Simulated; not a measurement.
# Zn on the Ge site in Ge₃N₄: how the atoms around it move

Zn on the Ge site in Ge₃N₄, a crystal with space group P6₃/m: neutral, in a supercell of 56 atoms. The atoms were relaxed with PBEsol.

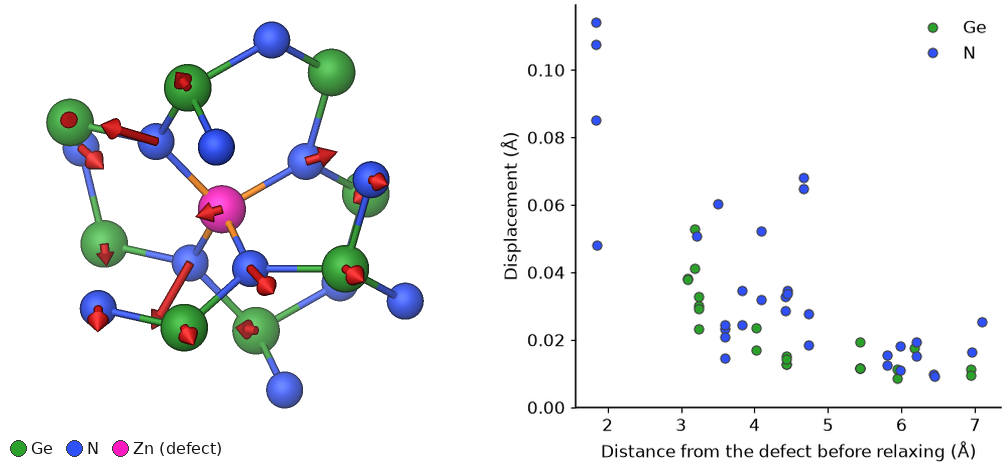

Left: the surroundings of the defect before relaxing, with arrows 13 times as long as the displacements. Right: how far each other atom moves.

The nearest neighbours of the Zn atom are four N. Their distance from it grows from 1.84 to 1.92 Å on average. The largest displacement of another atom is 0.11 Å; beyond 4.0 Å, half the shortest distance between a defect and its periodic image, no atom moves by more than 0.07 Å.

Cost of the run (relaxation of atoms, PBEsol, ZnGe23N32, 56 atoms, k-mesh 1×1×1, cutoff 420 eV): 2.8 min of wall time on 4 threads of Arm Neoverse V1, shared host.
